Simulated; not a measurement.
# C₂H₇AlClInSi: single points with varied inputs

How do the results and run time of C₂H₇AlClInSi respond when the settings are drawn wide?

Computed with an electronic-structure code, Gaussian basis. Level: the settings change from run to run.

1 further run of the same task is left out (it didn't finish).

### 1 The molecule

The structure was relaxed beforehand with PBE0-D4 in a triple-zeta def2 set. In takes a core potential in def2 sets; no spin-orbit term is included.

SMILES `[SiH3][AlH]/[C]([InH2])=C/Cl`, 13 atoms, charge 0, spin multiplicity 1.

Atoms are counted from 1 here; the program's logs count them from 0.

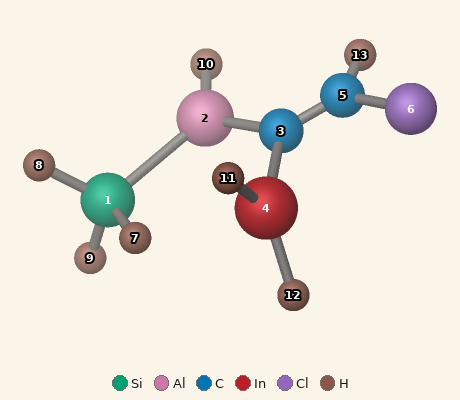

The structure; silicon teal, aluminium pink, carbon blue, indium red, chlorine purple, hydrogen brown; atoms are numbered from 1 in the order of the file.

### 2 rPW86-PBE/def2-mTZVP

Set apart from the defaults: coordinates scaled by 0.96, a grid of angular degree 47, finite nuclei.

Contents of in.yaml:

```yaml
crystal:
  periodic: [false, false, false]
  atoms:
    - {symbol: Si, position_ang: [-2.238958, -0.699422, -0.139214]}
    - {symbol: Al, position_ang: [-0.927732, 1.261168, -0.067658]}
    - {symbol: C, position_ang: [0.834834, 0.722959, 0.049256]}
    - {symbol: In, position_ang: [1.257962, -1.315958, 0.086992]}
    - {symbol: C, position_ang: [1.817922, 1.521970, 0.109065]}
    - {symbol: Cl, position_ang: [3.424520, 0.984979, 0.216053]}
    - {symbol: H, position_ang: [-1.282128, -1.787864, -0.075278]}
    - {symbol: H, position_ang: [-3.122654, -0.902176, 0.966848]}
    - {symbol: H, position_ang: [-2.982466, -0.914198, -1.341849]}
    - {symbol: H, position_ang: [-1.419871, 2.703444, -0.109257]}
    - {symbol: H, position_ang: [1.319439, -2.062793, 1.559160]}
    - {symbol: H, position_ang: [1.508981, -2.077555, -1.357234]}
    - {symbol: H, position_ang: [1.810131, 2.565455, 0.103126]}
basis:
  gaussian: {orbitals: def2-mTZVP, final_grid: {core_spheres: 20, valence_spheres: 16, degree: 47}, nuclear_model: gaussian}
hamiltonian: {xc: {name: rPW86-PBE}}
output: {forces: true}
```

On the command line:

```console
> dft run in.yaml --threads 2 --pin off --events-out ev --progress --plain --max-ram 22528MiB --backend cpu
```

Output:

```text
Functional definition: rPW86-PBE
  name "rPW86-PBE"
  cite "Murray, Lee & Langreth, J. Chem. Theory Comput. 5, 2754 (2009) doi:10.1021/ct900365q"
  cite "Perdew, Burke & Ernzerhof, Phys. Rev. Lett. 77, 3865 (1996) doi:10.1103/PhysRevLett.77.3865"
  parent pbe
  exchange = rpw86_x
  correlation = pbe_c
1714 factors; their error is unknown
mean field evaluation 1: about -34371.7284 eV, gradient 9.7e1 eV
mean field evaluation 2: about -34219.6874 eV, gradient 1.9e2 eV
mean field evaluation 4: about -34390.5225 eV, gradient 3.6e1 eV
mean field evaluation 8: about -34394.1470 eV, gradient 4.8e-1 eV
mean field evaluation 16: about -34394.1061 eV, gradient 1.2e-3 eV
mean field -34394.10609363 eV, -1263.9600857784 hartree, gradient 2.6e-5 eV, S^2 0.000000; 0 other end points of the search recorded, 0 dependent functions left out
the calculation of the forces begins
reference -34394.10626425 eV, -1263.9600920487 hartree; 42, 42 occupied and 119, 119 virtual orbitals, 1714 factors
Total energy: -34394.10626425 eV, -1263.9600920487 hartree
Atom 0 at    -2.238958    -0.699422    -0.139214 Å, force    -0.038520     0.504779    -0.006082 eV/Å
Atom 1 at    -0.927732     1.261168    -0.067658 Å, force    -0.811242     0.286723    -0.055032 eV/Å
Atom 2 at     0.834834     0.722959     0.049256 Å, force    -2.389303    -1.461064    -0.147779 eV/Å
Atom 3 at     1.257962    -1.315958     0.086992 Å, force     0.067711    -0.692706     0.007915 eV/Å
Atom 4 at     1.817922     1.521970     0.109065 Å, force     1.044704     1.807410     0.058240 eV/Å
Atom 5 at     3.424520     0.984979     0.216053 Å, force     3.028672    -0.745007     0.200357 eV/Å
Atom 6 at    -1.282128    -1.787864    -0.075278 Å, force     0.775489    -0.941585     0.052233 eV/Å
Atom 7 at    -3.122654    -0.902176     0.966848 Å, force    -0.838629    -0.223234     1.019710 eV/Å
Atom 8 at    -2.982466    -0.914198    -1.341849 Å, force    -0.709198    -0.233972    -1.111737 eV/Å
Atom 9 at    -1.419871     2.703444    -0.109257 Å, force    -0.337456     1.037118    -0.028329 eV/Å
Atom 10 at     1.319439    -2.062793     1.559160 Å, force     0.068703    -0.620280     1.163862 eV/Å
Atom 11 at     1.508981    -2.077555    -1.357234 Å, force     0.218179    -0.631778    -1.138775 eV/Å
Atom 12 at     1.810131     2.565455     0.103126 Å, force    -0.079109     1.913598    -0.014583 eV/Å
Dipole moment:    -0.174031     0.280621    -0.012682 e Å
```

It took 6.5 s on 2 threads of AMD EPYC 7R13, shared host.

Largest force 3.125 eV/Å, dipole 1.59 D.

### 3 B2GP-PLYP/def2-TZVPD

Options: the search for lower states set to full.

Contents of in.yaml:

```yaml
crystal:
  periodic: [false, false, false]
  atoms:
    - {symbol: Si, position_ang: [-2.332248, -0.728564, -0.145015]}
    - {symbol: Al, position_ang: [-0.966387, 1.313717, -0.070477]}
    - {symbol: C, position_ang: [0.869618, 0.753083, 0.051308]}
    - {symbol: In, position_ang: [1.310377, -1.370790, 0.090617]}
    - {symbol: C, position_ang: [1.893668, 1.585385, 0.113609]}
    - {symbol: Cl, position_ang: [3.567208, 1.026020, 0.225055]}
    - {symbol: H, position_ang: [-1.335550, -1.862359, -0.078414]}
    - {symbol: H, position_ang: [-3.252764, -0.939767, 1.007133]}
    - {symbol: H, position_ang: [-3.106735, -0.952289, -1.397759]}
    - {symbol: H, position_ang: [-1.479032, 2.816087, -0.113809]}
    - {symbol: H, position_ang: [1.374416, -2.148742, 1.624125]}
    - {symbol: H, position_ang: [1.571855, -2.164120, -1.413786]}
    - {symbol: H, position_ang: [1.885553, 2.672349, 0.107423]}
basis:
  gaussian: {orbitals: def2-TZVPD}
hamiltonian: {xc: {name: B2GP-PLYP}}
scf: {lower_state_search: full}
```

On the command line:

```console
> dft run in.yaml --threads 2 --pin off --events-out ev --progress --plain --max-ram 22528MiB --backend cuda --devices 0, --max-vram 18GiB
```

Output:

```text
Functional definition: B2GP-PLYP
  name "B2GP-PLYP"
  cite "Karton, Tarnopolsky, Lamère, Schatz & Martin, J. Phys. Chem. A 112, 12868 (2008) doi:10.1021/jp801805p"
  cite "Becke, Phys. Rev. A 38, 3098 (1988) doi:10.1103/PhysRevA.38.3098"
  cite "Lee, Yang & Parr, Phys. Rev. B 37, 785 (1988) doi:10.1103/PhysRevB.37.785"
  parameter a = 0.65
  parameter c = 0.36
  exchange = (1 - a)*b88_x + a*exact_x
  correlation = (1 - c)*lyp_c + c*(mp2_os + mp2_ss)
2312 factors; integrals over basis functions are off by at most 1.1e-3 eV
mean field evaluation 1: about -34319.1682 eV, gradient 4.4e1 eV
mean field evaluation 2: about -34319.2510 eV, gradient 4.4e1 eV
mean field evaluation 4: about -34324.1458 eV, gradient 5.4e0 eV
mean field evaluation 8: about -34324.2381 eV, gradient 4.4e-1 eV
mean field evaluation 16: about -34324.2390 eV, gradient 3.8e-4 eV
mean field -34324.23899945 eV, -1261.3925174251 hartree, gradient 1.5e-6 eV, S^2 0.000000; 0 other end points of the search recorded, 0 dependent functions left out
21 core orbitals not correlated: weight in the atoms' cores, before any rotation towards them, 1.000 or more for the frozen orbitals, at most 0.000 for the correlated occupied ones
reference -34324.23919480 eV, -1261.3925246038 hartree; 21, 21 occupied and 283, 283 virtual orbitals, 2312 factors
second order -31.35612570 eV of doubles, -0.00000000 eV of singles
Total energy: -34335.52740005 eV, -1261.8073584955 hartree
```

Run time: 6.5 s. Hardware: 1 × H100 (card shared with other runs) with 2 threads of AMD EPYC 7R13, shared host; peak host memory 1.7 GiB.

### 4 r2SCAN/def2-SVP

This run has unrestricted orbitals, rVV10 dispersion, high accuracy.

in.yaml, as its differences from that of step 3:

```diff
@@ -17,4 +17,5 @@
 basis:
-  gaussian: {orbitals: def2-TZVPD}
-hamiltonian: {xc: {name: B2GP-PLYP}}
-scf: {lower_state_search: full}
+  gaussian: {orbitals: def2-SVP}
+magnetization: {spin_polarized: true, initial_magnetization: 0}
+hamiltonian: {xc: {name: r2SCAN}, dispersion: rvv10}
+accuracy: high
```

On the command line:

```console
> dft run in.yaml --threads 2 --pin off --events-out ev --progress --plain --max-ram 22528MiB --backend cpu
```

Output:

```text
Functional definition: r2SCAN+rVV10
  name "r2SCAN+rVV10"
  cite "Furness, Kaplan, Ning, Perdew & Sun, J. Phys. Chem. Lett. 11, 8208 (2020) doi:10.1021/acs.jpclett.0c02405"
  cite "Furness, Kaplan, Ning, Perdew & Sun, J. Phys. Chem. Lett. 11, 9248 (2020) doi:10.1021/acs.jpclett.0c03077"
  cite "Vydrov & Van Voorhis, J. Chem. Phys. 133, 244103 (2010) doi:10.1063/1.3521275"
  cite "Sabatini, Gorni & de Gironcoli, Phys. Rev. B 87, 041108(R) (2013) doi:10.1103/PhysRevB.87.041108"
  cite "Ning et al., Phys. Rev. B 106, 075422 (2022) doi:10.1103/PhysRevB.106.075422"
  parent "r2scan"
  parameter k0 = 0.174
  parameter k1 = 0.065
  parameter a1 = 4.9479
  exchange = r2scan_x(k0 = k0, k1 = k1, a1 = a1)
  correlation = r2scan_c + rvv10(11.95, 0.0093)
3334 factors; integrals over basis functions are off by at most 1.9e-8 eV
mean field evaluation 1: about -34331.8844 eV, gradient 4.3e1 eV
mean field evaluation 2: about -34289.9548 eV, gradient 8.5e1 eV
mean field evaluation 4: about -34340.8205 eV, gradient 1.5e1 eV
mean field evaluation 8: about -34342.1009 eV, gradient 1.6e-1 eV
mean field evaluation 16: about -34342.1010 eV, gradient 1.0e-5 eV
mean field -34342.10101896 eV, -1262.0489345347 hartree, gradient 8.6e-8 eV, S^2 0.000000; 0 other end points of the search recorded, 0 dependent functions left out
reference -34342.10102433 eV, -1262.0489347319 hartree; 42, 42 occupied and 101, 101 virtual orbitals, 3334 factors
Total energy: -34342.10102433 eV, -1262.0489347319 hartree
```

Wall time 47 s (2 threads of AMD EPYC 7R13, shared host); peak memory 1.1 GiB.

⟨S²⟩ 0.000.

### 5 PBE0/def2-TZVPP

This run has multiplicity 3, D3(BJ) dispersion, high accuracy.

in.yaml, as its differences from that of step 4:

```diff
@@ -17,5 +17,6 @@
 basis:
-  gaussian: {orbitals: def2-SVP}
-magnetization: {spin_polarized: true, initial_magnetization: 0}
-hamiltonian: {xc: {name: r2SCAN}, dispersion: rvv10}
+  gaussian: {orbitals: def2-TZVPP}
+magnetization: {spin_polarized: true, initial_magnetization: 2}
+hamiltonian: {xc: {name: PBE0}, dispersion: d3bj}
 accuracy: high
+output: {forces: true}
```

On the command line:

```console
> dft run in.yaml --threads 2 --pin off --events-out ev --progress --plain --max-ram 22528MiB --backend cuda --devices 0, --max-vram 18GiB
```

Output:

```text
Functional definition: PBE0
  name "PBE0"
  cite "Adamo & Barone, J. Chem. Phys. 110, 6158 (1999) doi:10.1063/1.478522"
  cite "Perdew, Burke & Ernzerhof, Phys. Rev. Lett. 77, 3865 (1996) doi:10.1103/PhysRevLett.77.3865"
  parent pbe
  parameter a = 0.25
  parameter kappa = 0.804
  parameter beta = 0.06672455060314922
  exchange = (1 - a)*pbe_x(kappa = kappa, mu = beta*pi^2/3) + a*exact_x
  correlation = pbe_c(beta = beta)
6006 factors; integrals over basis functions are off by at most 8.5e-8 eV
mean field evaluation 1: about -34323.7726 eV, gradient 5.7e1 eV
mean field evaluation 2: about -34117.3457 eV, gradient 1.5e2 eV
mean field evaluation 4: about -34336.3231 eV, gradient 2.7e1 eV
mean field evaluation 8: about -34342.2175 eV, gradient 1.0e0 eV
mean field evaluation 16: about -34342.4597 eV, gradient 1.0e0 eV
mean field evaluation 32: about -34342.4939 eV, gradient 2.9e-1 eV
mean field -34342.55946990 eV, -1262.0657822960 hartree, gradient 1.9e-8 eV, S^2 2.011190; 5 other end points of the search recorded, 0 dependent functions left out
the calculation of the forces begins
reference -34342.55947456 eV, -1262.0657824673 hartree; 43, 41 occupied and 293, 295 virtual orbitals, 6006 factors
Total energy: -34342.92102580 eV, -1262.0790692300 hartree
Atom 0 at    -2.332248    -0.728564    -0.145015 Å, force     0.268475     0.420312     0.016566 eV/Å
Atom 1 at    -0.966387     1.313717    -0.070477 Å, force    -1.553846    -0.775010    -0.096411 eV/Å
Atom 2 at     0.869618     0.753083     0.051308 Å, force     0.415888     0.419770     0.025377 eV/Å
Atom 3 at     1.310377    -1.370790     0.090617 Å, force    -0.406270    -0.989676    -0.023033 eV/Å
Atom 4 at     1.893668     1.585385     0.113609 Å, force     1.471165     0.998363     0.089834 eV/Å
Atom 5 at     3.567208     1.026020     0.225055 Å, force    -0.490578    -0.328830    -0.028875 eV/Å
Atom 6 at    -1.335550    -1.862359    -0.078414 Å, force     0.145010    -0.087940     0.010037 eV/Å
Atom 7 at    -3.252764    -0.939767     1.007133 Å, force    -0.032849    -0.081449    -0.016510 eV/Å
Atom 8 at    -3.106735    -0.952289    -1.397759 Å, force    -0.033606    -0.080028     0.012145 eV/Å
Atom 9 at    -1.479032     2.816087    -0.113809 Å, force     0.405220     0.093031     0.026073 eV/Å
Atom 10 at     1.374416    -2.148742     1.624125 Å, force     0.026555     0.267471     0.053982 eV/Å
Atom 11 at     1.571855    -2.164120    -1.413786 Å, force     0.033240     0.266551    -0.052294 eV/Å
Atom 12 at     1.885553     2.672349     0.107423 Å, force    -0.248405    -0.122565    -0.016890 eV/Å
Dipole moment:     0.386634    -0.098190     0.025518 e Å
```

It took 21 s on 1 × H100 (card shared with other runs) with 2 threads of AMD EPYC 7R13, shared host; peak host memory 1.6 GiB.

Largest force 1.780 eV/Å, dipole 1.92 D, ⟨S²⟩ 2.011.

(Continued in part 2 of 2.)
